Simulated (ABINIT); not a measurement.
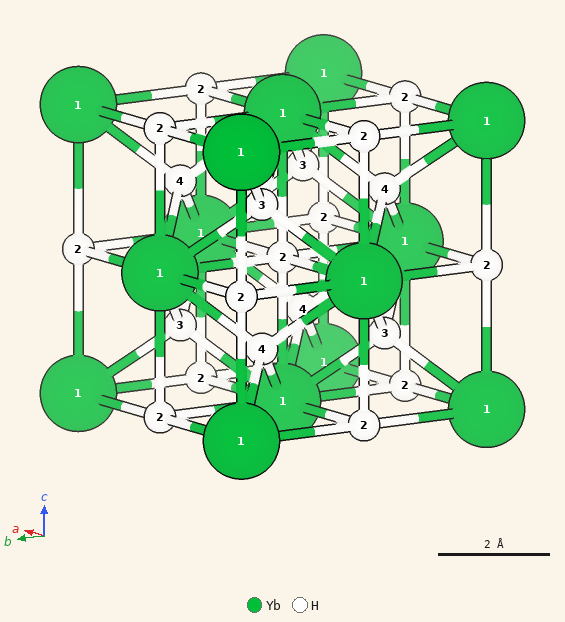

Figure 1. The input geometry (ball-and-stick view of the cell 4 times as large as that of the calculation, set on its symmetry axes, seen at an oblique angle; atoms are numbered from 1 in the order of the input). An atom can appear more than once, as a periodic image.

# Run report: YbH$_{3}$, phonon calculation (part 1 of 4)

The run: phonon calculation of YbH$_{3}$ (Fm-3m, 4 atoms in the cell). Method and program: Kohn-Sham DFT of a periodic cell, LDA, JTH PAW LDA v2.0, spin-polarised (ABINIT 10.8.3).

The structure derives from a Materials Project entry. The geometry was changed: volume scaled by 1.08.

Input file
```
# Datasets
ndtset 2

# Pseudopotentials
pp_dirpath "./"
pseudos "Yb.LDA_PW-JTH.xml, H.LDA_PW-JTH.xml"

# Structure
acell 3*1.0 Angstrom
rprim
     0.0000000000     2.6726626511     2.6726626511
     2.6726626511     0.0000000000     2.6726626511
     2.6726626511     2.6726626511     0.0000000000
ntypat 2
znucl 70 1
natom 4
typat 1 2 2 2
chkprim 0
chksymtnons 0
tolsym 1.0e-6
xred
            0.0            0.0            0.0
            1/2            1/2            1/2
            1/4            1/4            1/4
            3/4            3/4            3/4

# Plane-wave basis
ecut 517.016339 eV
pawecutdg 38.0

# k points
ngkpt 8 8 8
nshiftk 1
shiftk 0.0 0.0 0.0

# Exchange and correlation
ixc 7

# Bands and occupations
nband 25
occopt 3
tsmear 0.05 eV

# Spin
nsppol 2
spinat
     0.0000000000     0.0000000000     1.0000000000
     0.0000000000     0.0000000000     0.0000000000
     0.0000000000     0.0000000000     0.0000000000
     0.0000000000     0.0000000000     0.0000000000

# SCF cycle
nstep 80
diemac 5.0
diemixmag 0.5

# Output
prteig 0
prtebands 0
prtwf 0
prtden 0
prtpot 0

# Dataset 1: ground state
kptopt1 1
tolvrs1 1.0e-11
prtwf1 1
tolwfr1 1.0e-14
nbdbuf1 4
nline1 6

# Dataset 2: response at q = 0 to atomic displacements
rfphon2 1
rfatpol2 1 4
rfdir2 1 1 1
getwfk2 1
kptopt2 2
nqpt2 1
qpt2 0.0 0.0 0.0
tolvrs2 1.0e-7
```

File mrgddb.in
```
merged_DDB
YbH3
2
runo_DS1_DDB
runo_DS2_DDB
```

File anaddb.abi
```
ddb_filepath "merged_DDB"
output_file "anaddb.abo"
outdata_prefix "ana"
asr 1
chneut 0
dipdip 0
dieflag 0
enunit 0
eivec 0
nph1l 1
qph1l 0.0 0.0 0.0 1.0
```

Machine: 1 thread of Arm Neoverse V1, 24 GiB of memory available, shared host.

Launch command:
```bash
abinit run.abi > log 2>&1
mrgddb < mrgddb.in > mrgddb.log 2>&1
anaddb anaddb.abi > anaddb.log 2>&1
```

Log
```
.Version 10.8.3 of ABINIT
 DATASET    1 : space group Fm -3 m (#225); Bravais cF (face-center cubic)
================================================================================
 Values of the parameters that define the memory need for DATASET  1.
     intxc =       0    ionmov =       0      iscf =      17    lmnmax =      32
     lnmax =       8     mgfft =      30  mpssoang =       4    mqgrid =    3001
     natom =       4  nloc_mem =       2    nspden =       2   nspinor =       1
    nsppol =       2      nsym =      48    n1xccc =       1    ntypat =       2
    occopt =       3   xclevel =       1
       mpw =        1036          nfft =       27000          nkpt =          29
 PAW method is used; the additional fine FFT grid is defined by:
   mgfftf=        40    nfftf =     64000
================================================================================
================================================================================

 DATASET    2 : space group Fm -3 m (#225); Bravais cF (face-center cubic)
================================================================================
 Values of the parameters that define the memory need for DATASET  2 (RF).
     intxc =       0      iscf =       7    lmnmax =      32     lnmax =       8
     mgfft =      30  mpssoang =       4    mqgrid =    3001     natom =       4
  nloc_mem =       2    nspden =       2   nspinor =       1    nsppol =       2
      nsym =      48    n1xccc =       1    ntypat =       2    occopt =       3
   xclevel =       1
      nfft =       27000          nkpt =         260
================================================================================
================================================================================

--------------------------------------------------------------------------------
------------- Echo of variables that govern the present computation ------------
--------------------------------------------------------------------------------
 -outvars: echo values of preprocessed input variables --------
            acell      1.8897261259E+00  1.8897261259E+00  1.8897261259E+00 Bohr
              amu      1.73040000E+02  1.00794000E+00
          chkprim           0
      chksymtnons           0
           diemac      5.00000000E+00
        diemixmag      5.00000000E-01
             ecut      1.90000000E+01 Hartree
           getwfk1          0
           getwfk2          1
             iscf1         17
             iscf2          7
                       outvar_i_n : Printing only first  50 k-points.
              ixc           7
           jdtset        1    2
                       outvar_i_n : Printing only first  50 k-points.
           kptopt1          1
           kptopt2          2
         kptrlatt        8    0    0      0    8    0      0    0    8
          kptrlen      5.71410211E+01
            natom           4
            nband1         25
            nband2         25
           nbdbuf1          4
           nbdbuf2          2
           ndtset           2
            ngfft          30      30      30
          ngfftdg          40      40      40
             nkpt1         29
             nkpt2        260
            nline1          6
            nline2          4
             nqpt1          0
             nqpt2          1
           nspden           2
           nsppol           2
            nstep          80
             nsym          48
           ntypat           2
                       prtocc : prtvol=0, do not print more k-points.
                       1.000000  1.000000  1.000000  1.000000  1.000000  1.000000
                       1.000000  1.000000  1.000000  1.000000  1.000000  1.000000
                       1.000000  1.000000  0.000000  0.000000  0.000000  0.000000
                       0.000000  0.000000  0.000000  0.000000  0.000000  0.000000
                       0.000000
                       1.000000  1.000000  1.000000  1.000000  1.000000  1.000000
                       1.000000  1.000000  1.000000  1.000000  1.000000  1.000000
                       1.000000  1.000000  0.000000  0.000000  0.000000  0.000000
                       0.000000  0.000000  0.000000  0.000000  0.000000  0.000000
                       0.000000
                       1.000000  1.000000  1.000000  1.000000  1.000000  1.000000
                       1.000000  1.000000  1.000000  1.000000  1.000000  1.000000
                       1.000000  1.000000  0.000000  0.000000  0.000000  0.000000
                       0.000000  0.000000  0.000000  0.000000  0.000000  0.000000
                       0.000000
                       1.000000  1.000000  1.000000  1.000000  1.000000  1.000000
                       1.000000  1.000000  1.000000  1.000000  1.000000  1.000000
                       1.000000  1.000000  0.000000  0.000000  0.000000  0.000000
                       0.000000  0.000000  0.000000  0.000000  0.000000  0.000000
                       0.000000
                       1.000000  1.000000  1.000000  1.000000  1.000000  1.000000
                       1.000000  1.000000  1.000000  1.000000  1.000000  1.000000
                       1.000000  1.000000  0.000000  0.000000  0.000000  0.000000
                       0.000000  0.000000  0.000000  0.000000  0.000000  0.000000
                       0.000000
                       1.000000  1.000000  1.000000  1.000000  1.000000  1.000000
                       1.000000  1.000000  1.000000  1.000000  1.000000  1.000000
                       1.000000  1.000000  0.000000  0.000000  0.000000  0.000000
                       0.000000  0.000000  0.000000  0.000000  0.000000  0.000000
                       0.000000
                       1.000000  1.000000  1.000000  1.000000  1.000000  1.000000
                       1.000000  1.000000  1.000000  1.000000  1.000000  1.000000
                       1.000000  1.000000  0.000000  0.000000  0.000000  0.000000
                       0.000000  0.000000  0.000000  0.000000  0.000000  0.000000
                       0.000000
                       1.000000  1.000000  1.000000  1.000000  1.000000  1.000000
                       1.000000  1.000000  1.000000  1.000000  1.000000  1.000000
                       1.000000  1.000000  0.000000  0.000000  0.000000  0.000000
                       0.000000  0.000000  0.000000  0.000000  0.000000  0.000000
                       0.000000
                       1.000000  1.000000  1.000000  1.000000  1.000000  1.000000
                       1.000000  1.000000  1.000000  1.000000  1.000000  1.000000
                       1.000000  1.000000  0.000000  0.000000  0.000000  0.000000
                       0.000000  0.000000  0.000000  0.000000  0.000000  0.000000
                       0.000000
                       1.000000  1.000000  1.000000  1.000000  1.000000  1.000000
                       1.000000  1.000000  1.000000  1.000000  1.000000  1.000000
                       1.000000  1.000000  0.000000  0.000000  0.000000  0.000000
                       0.000000  0.000000  0.000000  0.000000  0.000000  0.000000
                       0.000000
                       1.000000  1.000000  1.000000  1.000000  1.000000  1.000000
                       1.000000  1.000000  1.000000  1.000000  1.000000  1.000000
                       1.000000  1.000000  0.000000  0.000000  0.000000  0.000000
                       0.000000  0.000000  0.000000  0.000000  0.000000  0.000000
                       0.000000
                       1.000000  1.000000  1.000000  1.000000  1.000000  1.000000
                       1.000000  1.000000  1.000000  1.000000  1.000000  1.000000
                       1.000000  1.000000  0.000000  0.000000  0.000000  0.000000
                       0.000000  0.000000  0.000000  0.000000  0.000000  0.000000
                       0.000000
                       1.000000  1.000000  1.000000  1.000000  1.000000  1.000000
                       1.000000  1.000000  1.000000  1.000000  1.000000  1.000000
                       1.000000  1.000000  0.000000  0.000000  0.000000  0.000000
                       0.000000  0.000000  0.000000  0.000000  0.000000  0.000000
                       0.000000
                       1.000000  1.000000  1.000000  1.000000  1.000000  1.000000
                       1.000000  1.000000  1.000000  1.000000  1.000000  1.000000
                       1.000000  1.000000  0.000000  0.000000  0.000000  0.000000
                       0.000000  0.000000  0.000000  0.000000  0.000000  0.000000
                       0.000000
                       1.000000  1.000000  1.000000  1.000000  1.000000  1.000000
                       1.000000  1.000000  1.000000  1.000000  1.000000  1.000000
                       1.000000  1.000000  0.000000  0.000000  0.000000  0.000000
                       0.000000  0.000000  0.000000  0.000000  0.000000  0.000000
                       0.000000
                       1.000000  1.000000  1.000000  1.000000  1.000000  1.000000
                       1.000000  1.000000  1.000000  1.000000  1.000000  1.000000
                       1.000000  1.000000  0.000000  0.000000  0.000000  0.000000
                       0.000000  0.000000  0.000000  0.000000  0.000000  0.000000
                       0.000000
                       1.000000  1.000000  1.000000  1.000000  1.000000  1.000000
                       1.000000  1.000000  1.000000  1.000000  1.000000  1.000000
                       1.000000  1.000000  0.000000  0.000000  0.000000  0.000000
                       0.000000  0.000000  0.000000  0.000000  0.000000  0.000000
                       0.000000
                       1.000000  1.000000  1.000000  1.000000  1.000000  1.000000
                       1.000000  1.000000  1.000000  1.000000  1.000000  1.000000
                       1.000000  1.000000  0.000000  0.000000  0.000000  0.000000
                       0.000000  0.000000  0.000000  0.000000  0.000000  0.000000
                       0.000000
                       1.000000  1.000000  1.000000  1.000000  1.000000  1.000000
                       1.000000  1.000000  1.000000  1.000000  1.000000  1.000000
                       1.000000  1.000000  0.000000  0.000000  0.000000  0.000000
                       0.000000  0.000000  0.000000  0.000000  0.000000  0.000000
                       0.000000
                       1.000000  1.000000  1.000000  1.000000  1.000000  1.000000
                       1.000000  1.000000  1.000000  1.000000  1.000000  1.000000
                       1.000000  1.000000  0.000000  0.000000  0.000000  0.000000
                       0.000000  0.000000  0.000000  0.000000  0.000000  0.000000
                       0.000000
                       1.000000  1.000000  1.000000  1.000000  1.000000  1.000000
                       1.000000  1.000000  1.000000  1.000000  1.000000  1.000000
                       1.000000  1.000000  0.000000  0.000000  0.000000  0.000000
                       0.000000  0.000000  0.000000  0.000000  0.000000  0.000000
                       0.000000
                       1.000000  1.000000  1.000000  1.000000  1.000000  1.000000
                       1.000000  1.000000  1.000000  1.000000  1.000000  1.000000
                       1.000000  1.000000  0.000000  0.000000  0.000000  0.000000
                       0.000000  0.000000  0.000000  0.000000  0.000000  0.000000
                       0.000000
                       1.000000  1.000000  1.000000  1.000000  1.000000  1.000000
                       1.000000  1.000000  1.000000  1.000000  1.000000  1.000000
                       1.000000  1.000000  0.000000  0.000000  0.000000  0.000000
                       0.000000  0.000000  0.000000  0.000000  0.000000  0.000000
                       0.000000
                       1.000000  1.000000  1.000000  1.000000  1.000000  1.000000
                       1.000000  1.000000  1.000000  1.000000  1.000000  1.000000
                       1.000000  1.000000  0.000000  0.000000  0.000000  0.000000
                       0.000000  0.000000  0.000000  0.000000  0.000000  0.000000
                       0.000000
                       1.000000  1.000000  1.000000  1.000000  1.000000  1.000000
                       1.000000  1.000000  1.000000  1.000000  1.000000  1.000000
                       1.000000  1.000000  0.000000  0.000000  0.000000  0.000000
                       0.000000  0.000000  0.000000  0.000000  0.000000  0.000000
                       0.000000
                       1.000000  1.000000  1.000000  1.000000  1.000000  1.000000
                       1.000000  1.000000  1.000000  1.000000  1.000000  1.000000
                       1.000000  1.000000  0.000000  0.000000  0.000000  0.000000
                       0.000000  0.000000  0.000000  0.000000  0.000000  0.000000
                       0.000000
                       1.000000  1.000000  1.000000  1.000000  1.000000  1.000000
                       1.000000  1.000000  1.000000  1.000000  1.000000  1.000000
                       1.000000  1.000000  0.000000  0.000000  0.000000  0.000000
                       0.000000  0.000000  0.000000  0.000000  0.000000  0.000000
                       0.000000
                       1.000000  1.000000  1.000000  1.000000  1.000000  1.000000
                       1.000000  1.000000  1.000000  1.000000  1.000000  1.000000
                       1.000000  1.000000  0.000000  0.000000  0.000000  0.000000
                       0.000000  0.000000  0.000000  0.000000  0.000000  0.000000
                       0.000000
                       1.000000  1.000000  1.000000  1.000000  1.000000  1.000000
                       1.000000  1.000000  1.000000  1.000000  1.000000  1.000000
                       1.000000  1.000000  0.000000  0.000000  0.000000  0.000000
                       0.000000  0.000000  0.000000  0.000000  0.000000  0.000000
                       0.000000
                       1.000000  1.000000  1.000000  1.000000  1.000000  1.000000
                       1.000000  1.000000  1.000000  1.000000  1.000000  1.000000
                       1.000000  1.000000  0.000000  0.000000  0.000000  0.000000
                       0.000000  0.000000  0.000000  0.000000  0.000000  0.000000
                       0.000000
```

Run time: the LDA phonon run behind this needed 24 min of wall time on one thread of Arm Neoverse V1. The machine was shared with other jobs, which can slow a run.
